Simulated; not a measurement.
# SnS2 (P6_3mc): G0W0 under other settings

A base run on SnS2 (P6_3mc), then changed inputs.

Calculated with an electronic-structure code; G0W0 on LDA, plane waves, PAW; PAW set soft_1.

### 1. The structure

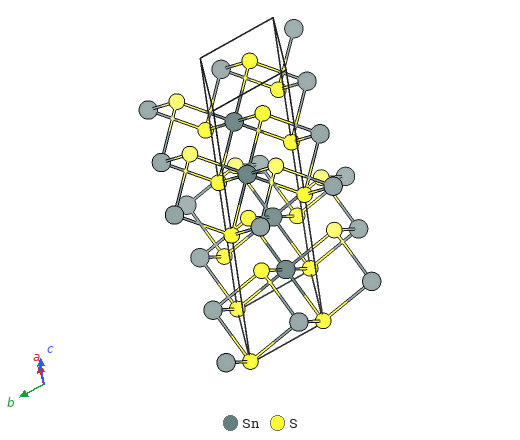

The cell as given, from a free direction (tin teal, sulfur yellow). 2×1×1 cells are drawn. Some periodic images of atoms are drawn too.

The cell and positions are those that the Materials Project relaxed with its own functionals (PBE, PBE+U or r2SCAN), kept fixed. This is not the form that SnS2 usually takes at ambient conditions.

### 2. The base run: 6×6×2 mesh, 497 empty bands, screening to 132 eV, PAW set soft_1 files

Now the one-shot GW correction: screening in the RPA, then the self-energy of the levels asked for. This step takes PAW set soft_1 files.

The input, input.yaml:

```yaml
crystal:
  lattice:
    - [3.6758468805, 0.0, 0.0]
    - [-1.8379234402, 3.1833767789, 0.0]
    - [0.0, 0.0, 12.33894862]
  atoms:
    - { symbol: Sn, position: [0.33333333, 0.66666667, 0.62501007] }
    - { symbol: Sn, position: [0.66666667, 0.33333333, 0.12501007] }
    - { symbol: S, position: [0.66666667, 0.33333333, 0.74340412] }
    - { symbol: S, position: [0.33333333, 0.66666667, 0.24340412] }
    - { symbol: S, position: [0.0, 0.0, 0.00658781] }
    - { symbol: S, position: [0.0, 0.0, 0.50658781] }
kpoints:
  mp_grid: { grid: [6, 6, 2] }
hamiltonian:
  xc: lda
  pseudopotentials: { kind: paw, paw: { folder: soft_1 }, xc_functional: pbe }
scf:
  occupations: { method: fixed }
gw:
  n_empty_bands: 497
  ecut_chi: 132
  qp_bands: [v2, c2]
  qp_kpoints: band_edges
  screening: { model: contour_deformation }
```

Command:

```sh
$ dft run input.yaml --threads 4 --pin off --max-ram 138240MiB --backend cuda --events-out ev --progress --plain --runs-dir out --devices 1 --max-vram 26GiB
```

Numbers of over 12 decimals in the logs are rounded to 6 here.

The program printed:

```text
GPUs: using 1 of 1 available (devices: 1).
Engine: dft, x86_64-unknown-linux-gnu
Pseudopotentials: kind: paw
Pseudopotential: Sn, paw, valence charge 14, recommended cutoff 420 eV (normal), soft_1/Sn.paw
Pseudopotential: S, paw, valence charge 6, recommended cutoff 420 eV (normal), soft_1/S.paw
Functional definition: SPW92
  exchange = slater_x
  correlation = pw_c
device memory: the entry about to start is reckoned to put 1.2 GiB on a device that reports 51.3 GiB free (of which the cap on the GPU budget leaves the run 26.0 GiB)
GPU FFT provider: cuFFT
GPU libraries: cuBLAS 13.8.2, cuFFT 12.4.0, cuSOLVER 12.3.4
Crystal: 6 atoms, lattice volume = 144.386 Å³
Basis set: ecut = 420 eV, 2837 PW (Γ)
Bands: 32, of which v1, the nominal top of the filled ones, is band 26 counted from 1 (25 counted from 0)
Symmetry: 12 space group operations
Space group: P63mc (ITA 186), of the structure as read, at distance tolerance 5.2e-5 Å
k-points: 14 of 72
Non-local potential: Sn, projectors of the file, l = 0: 2, l = 1: 2, l = 2: 2, l = 3: 1
Non-local potential: S, projectors of the file, l = 0: 2, l = 1: 2, l = 2: 1
PAW form: soft (Blöchl's): semilocal exchange-correlation on the pseudo side does not see the compensation charge
PAW frozen core: Sn, regenerated for the run's functional, and the local potential with it (the file was generated under x = pbe(κ = 0.804, μ = 0.219515), c = pbe(β = 0.066725))
PAW frozen core: S, regenerated for the run's functional, and the local potential with it (the file was generated under x = pbe(κ = 0.804, μ = 0.219515), c = pbe(β = 0.066725))
PAW one-centre angular grid: Sn, 590 points (default); XC on 64 Gauss nodes
PAW one-centre angular grid: S, 110 points (default); XC on 64 Gauss nodes
Initial density: superposition of atomic densities (chi_scale 0.1, normalization cell, long waves kept (reshape's long-wave potential 0.10 eV rms))
Initial wavefunctions: pseudopotential atomic-orbital guess
GPU buffer pool allocated for 56250 grid points (all kernels)
GPU transforms: local potential and band sums: pruned to the plane-wave sphere, on 25×25×90
Functional: x = slater, c = lda
SCF iter   1: F=—  HF=-15240.136771 eV  |F-HF|=—  |Δ(HF+E_count)|=         —  Δρ=2.89e-2  dr2=1.66e0  ethr=3.10e-3  ⟨swp⟩=4.9  Hψ=1873  notcnv=0  defer=56
preconditioner: auto → Resta (q_TF=auto, 2.301 Å⁻¹)  ε∞=3.1  [insulator: Δε(μ)=1.400 eV  Ē_g=15.520 eV  n_scr=38 (ndim 8)  ℏωp=22.3 eV  f_vac=0.025  ε∞_Penn≈3.1]
SCF iter   2: F=—  HF=-15239.693899 eV  |F-HF|=—  |Δ(HF+E_count)|=   4.43e-1  Δρ=1.45e-2  dr2=3.19e-1  ethr=3.10e-3  ⟨swp⟩=2.2  Hψ=623  notcnv=0  defer=56
SCF iter   3: F=—  HF=-15239.623108 eV  |F-HF|=—  |Δ(HF+E_count)|=   7.08e-2  Δρ=3.04e-3  dr2=1.18e-2  ethr=6.14e-4  ⟨swp⟩=2.6  Hψ=633  notcnv=0  defer=56
[...]
E_vxc        = -491.024591  (∫ρ·V_xc dr)
  E_paw        = -10762.750026  (= ΣΔE_a)
  E_vpaw       = -698.311759  (= ΣTr[D̂ρ^β])
  E_aug_tail   = 0.000556  (compensation charges beyond the density's cutoff)
  E_ewald      = -3003.013266
  E_core_change = 1.462573  (= ΣΔE_core)
  E_smearing   = -0.000000  (= −TS)
  E_closure    = -0.000000  (closes the sum)
  Σ components = -15239.621466   (vs F -15239.621466, Δ=0.00e0)
--- Band table (eV; the first three rows and the last of 14) ---
  k-point 0: bands = [... 22 lower, 5.1897, 5.2648, 5.2648, 5.3483, 7.1626, 8.1824, 8.9065, 8.9878, ... 2 higher]
  k-point 1: bands = [... 22 lower, 5.2300, 5.2300, 5.2300, 5.2300, 7.7707, 7.7707, 8.9464, 8.9464, ... 2 higher]
  k-point 2: bands = [... 22 lower, 4.3551, 5.2677, 5.3497, 5.3927, 8.1044, 8.2239, 9.7028, 10.0124, ... 2 higher]
  k-point 13: bands = [... 22 lower, 4.7233, 4.7233, 4.7249, 4.7249, 7.9310, 7.9310, 11.4106, 11.4106, ... 2 higher]
--- G₀W₀: contour deformation, 7 samples at zero and on the imaginary axis and 1 off it, 72 q-points, 497 empty bands' worth ---
  eigenvalues of the whole cell's RPA ε∞ on this k-mesh (on a slab, of 1 + 4πα/V) = 5.0823, 8.5891, 8.5891; static W/v taken at q = 0 is 0.130023
  bands read: the sum over 523 bands ends inside a degenerate multiplet in 9 slots, whose members it reads at an even weight; the widest, k=1: bands 523 to 526 (counted from 1) at 1/4 each
  gw.qp_kpoints: band_edges: 13 of 14 stored k-points solved, in 1 pass; an edge of the gap read off the rows below is read off those points alone
    valence top: of the k-points left out ik 13 came nearest to being solved in a further pass, in band 26 (counted from 1, as in the quasiparticle table): it holds the edge there only if its correction is more favourable than any solved in that band by at least 0.660 eV; those differ by 0.100 eV
    conduction bottom: of the k-points left out ik 13 came nearest to being solved in a further pass, in band 28 (counted from 1, as in the quasiparticle table): it holds the edge there only if its correction is more favourable than any solved in that band by at least 1.300 eV; those differ by 0.078 eV
    ik  band        ε_KS         Σx   Σc(E_QP)       V_xc       Z   E_QP_lin       E_QP  E_QP is
     0    25      5.2648   -18.2745     1.7298   -16.1260  0.7309     4.8423     4.8462  root
     0    26      5.3483   -18.2726     2.1293   -15.6237  0.7281     4.8228     4.8289  root
     0    27      7.1626   -11.5570    -3.4855   -15.5629  0.7783     7.6859     7.6830  root
     0    28      8.1824   -12.1808    -3.8182   -16.5601  0.7613     8.7499     8.7435  root
     1    25      5.2300   -18.2511     1.7477   -16.0839  0.7303     4.8065     4.8105  root
     1    26      5.2300   -18.2511     1.7477   -16.0839  0.7303     4.8065     4.8105  root
     1    27      7.7707   -12.1779    -3.5600   -16.2544  0.7674     8.2911     8.2872  root
     1    28      7.7707   -12.1779    -3.5600   -16.2544  0.7674     8.2911     8.2872  root
[...]
12    25      4.6840   -17.5584     2.2237   -14.8396  0.7170     4.1804     4.1890  root
    12    26      5.0821   -18.1017     2.0867   -15.5176  0.7243     4.5784     4.5848  root
    12    27      8.0030   -11.3323    -3.8466   -15.7305  0.7482     8.5610     8.5545  root
    12    28      8.0030   -11.3323    -3.8466   -15.7305  0.7482     8.5610     8.5545  root
[key lines of the parts left out:]
SCF converged after 9 iterations
Free energy (F): -15239.621466 eV
Fermi energy:    5.398143 eV
```

It took 30 s on 1 × NVIDIA H100 80GB HBM3 (shared by 3 runs) with 4 threads of AMD EPYC 7R13 (Zen 3), shared host; peak memory 2 GiB; 47 s of CPU time.

The column dr2 measures how far the density is from self-consistency, as an energy; F and HF (Harris–Foulkes) agree once it is small.

This step gave:

```yaml
bands_summed: 523
rpa_eps_infinity_on_this_mesh_eigenvalues: 5.082, 8.589, 8.589
plane_waves_in_the_screening_matrix: 497
q_points_in_the_mesh: 72
g0w0_gap_on_the_mesh: 2.150 eV
k_of_the_valence_top: 0, 0.1667, 0
k_of_the_conduction_bottom: 0, -0.5, 0
starting_gap_on_the_mesh: 1.229 eV
z_at_the_valence_top: 0.7325
z_at_the_conduction_bottom: 0.7707
least_direct_g0w0_gap_on_the_computed_points: 2.373 eV
```

The gap on the mesh goes from 1.23 eV to 2.15 eV, a correction of +0.92 eV. Between the two edge states, bare exchange in place of the xc potential would open the gap by 6.00 eV, and correlation takes back 5.09 eV.

### 3. Variant: wider window of levels

input.yaml, as its differences from that of step 2:

```diff
@@ -20,6 +20,6 @@
 gw:
-  n_empty_bands: 497
-  ecut_chi: 132
-  qp_bands: [v2, c2]
-  qp_kpoints: band_edges
+  n_empty_bands: 327
+  ecut_chi: 100
+  qp_bands: [v8, c4]
+  qp_kpoints: [[0, 0, 0]]
   screening: { model: contour_deformation }
```

The program printed:

```text
GPUs: using 1 of 1 available (devices: 1).
[...]
GPU FFT provider: cuFFT
GPU libraries: cuBLAS 13.8.2, cuFFT 12.4.0, cuSOLVER 12.3.4
Crystal: 6 atoms, lattice volume = 144.386 Å³
Basis set: ecut = 420 eV, 2837 PW (Γ)
Bands: 32, of which v1, the nominal top of the filled ones, is band 26 counted from 1 (25 counted from 0)
[... 1 set-up line as in the run before ...]
[...]
k-points: 14 of 72
[...]
GPU buffer pool allocated for 56250 grid points (all kernels)
[...]
SCF iter   1: F=—  HF=-15240.136771 eV  |F-HF|=—  |Δ(HF+E_count)|=         —  Δρ=2.89e-2  dr2=1.66e0  ethr=3.10e-3  ⟨swp⟩=4.9  Hψ=1873  notcnv=0  defer=56
[...]
SCF iter   9: F=-15239.621466 eV  HF=-15239.621466 eV  |F-HF|=3.34e-8  |Δ(HF+E_count)|=   1.59e-7  Δρ=3.93e-6  dr2=4.69e-8  ethr=1.92e-10  ⟨swp⟩=11.2  Hψ=2191  notcnv=0
SCF 1 converged in 9 iterations: F = -15239.621466 eV  dr2 = 4.69e-8
[...]
NSCF: frozen V_eff on 14 k-points, pencils in batches of 32, up to order 128
[...]
NSCF: frozen V_eff on 14 k-points
G₀W₀ screening: q 1/14
[... further progress lines ...]
SCF converged after 9 iterations
Free energy (F): -15239.621466 eV
[...]
Internal energy: -15239.621466 eV  (E = F + TS)
E sigma→0 (E₀):  -15239.621466 eV
Fermi energy:    5.398143 eV
[...]
--- Band table (eV; the first three rows and the last of 14) ---
  k-point 0: bands = [... 22 lower, 5.1897, 5.2648, 5.2648, 5.3483, 7.1626, 8.1824, 8.9065, 8.9878, ... 2 higher]
  k-point 1: bands = [... 22 lower, 5.2300, 5.2300, 5.2300, 5.2300, 7.7707, 7.7707, 8.9464, 8.9464, ... 2 higher]
  k-point 2: bands = [... 22 lower, 4.3551, 5.2677, 5.3497, 5.3927, 8.1044, 8.2239, 9.7028, 10.0124, ... 2 higher]
  k-point 13: bands = [... 22 lower, 4.7233, 4.7233, 4.7249, 4.7249, 7.9310, 7.9310, 11.4106, 11.4106, ... 2 higher]
[...]
0    19      4.7853   -18.0232     2.1019   -15.5992  0.7317     4.4608     4.4632  root
     0    20      4.8482   -18.0386     2.0547   -15.6667  0.7334     4.5287     4.5310  root
     0    21      4.8482   -18.0386     2.0547   -15.6667  0.7334     4.5287     4.5310  root
     0    22      5.1897   -18.2266     1.8944   -16.0359  0.7308     4.8914     4.8933  root
     0    23      5.1897   -18.2266     1.8944   -16.0359  0.7308     4.8914     4.8933  root
     0    24      5.2648   -18.2745     1.8556   -16.1260  0.7324     4.9701     4.9719  root
     0    25      5.2648   -18.2745     1.8556   -16.1260  0.7324     4.9701     4.9719  root
     0    26      5.3483   -18.2726     2.2577   -15.6237  0.7294     4.9539     4.9572  root
     0    27      7.1626   -11.5570    -3.3552   -15.5629  0.7794     7.8182     7.8133  root
     0    28      8.1824   -12.1808    -3.6804   -16.5601  0.7625     8.8918     8.8813  root
     0    29      8.9065    -7.9796    -4.0870   -12.6851  0.7884     9.5311     9.5250  root
     0    30      8.9878    -8.2303    -4.1119   -12.9710  0.7872     9.6233     9.6166  root
```

Elapsed: 16 s, on 1 × NVIDIA H100 80GB HBM3 (shared by 3 runs) with 4 threads; peak memory 1.4 GiB; 24 s of CPU time.

Absolute levels on the run's own zero. QP, by row:

```
k index  band  KS (eV)  Sigma_x (eV)  Sigma_c (eV)  Vxc (eV)       Z  QP linearised (eV)  QP (eV)  source  doubts
      0    19    4.785        -18.02         2.102     -15.6  0.7317               4.461    4.463    root        
      0    20    4.848        -18.04         2.055    -15.67  0.7334               4.529    4.531    root        
      0    21    4.848        -18.04         2.055    -15.67  0.7334               4.529    4.531    root        
      0    22     5.19        -18.23         1.894    -16.04  0.7308               4.891    4.893    root        
      0    23     5.19        -18.23         1.894    -16.04  0.7308               4.891    4.893    root        
      0    24    5.265        -18.27         1.856    -16.13  0.7324                4.97    4.972    root        
      0    25    5.265        -18.27         1.856    -16.13  0.7324                4.97    4.972    root        
      0    26    5.348        -18.27         2.258    -15.62  0.7294               4.954    4.957    root        
      0    27    7.163        -11.56        -3.355    -15.56  0.7794               7.818    7.813    root        
      0    28    8.182        -12.18         -3.68    -16.56  0.7625               8.892    8.881    root        
      0    29    8.906         -7.98        -4.087    -12.69  0.7884               9.531    9.525    root        
      0    30    8.988         -8.23        -4.112    -12.97  0.7872               9.623    9.617    root
```

Against the base:

```
              setting        base      variant
          empty bands         497          327
screening cutoff (eV)         132          100
         levels asked    v2 to c2     v8 to c4
         points asked  band edges  [[0, 0, 0]]
```

### 4. Summary of results

| Property | Result |
| --- | --- |
| base | 2.15 eV, 30 s |
| wider window of levels | direct gap at the listed points 2.84 eV, 16 s |

Wider window of levels: only the listed points were computed; the least direct gap there is 2.84 eV, with empty bands, screening cutoff, levels asked and points asked changed against the base. All runs here use a coarse mesh and modest cutoffs; they test settings and are not final values. The many-body steps are scalar-relativistic: spin-orbit coupling is not in them.

[Paths, hosts, dates, memory and timing lines, banners, echoed tables and standing remarks are left out of the program output.]

[Logs are printed without paths, hosts, clocks, repeated set-up lines and the standing remarks that a program may print on its own settings, such as how far it seeks lower states.]

[Runs of the session that timed out or met a known fault of the program may be left out.]

[Cells called generated may have been cut or substituted from an entry of the Crystallography Open Database or the Materials Project.]

[Hosts, paths, dates, database ids (printed as entryN), source tags and the programs' standing remarks are cut or masked in the printed files.]
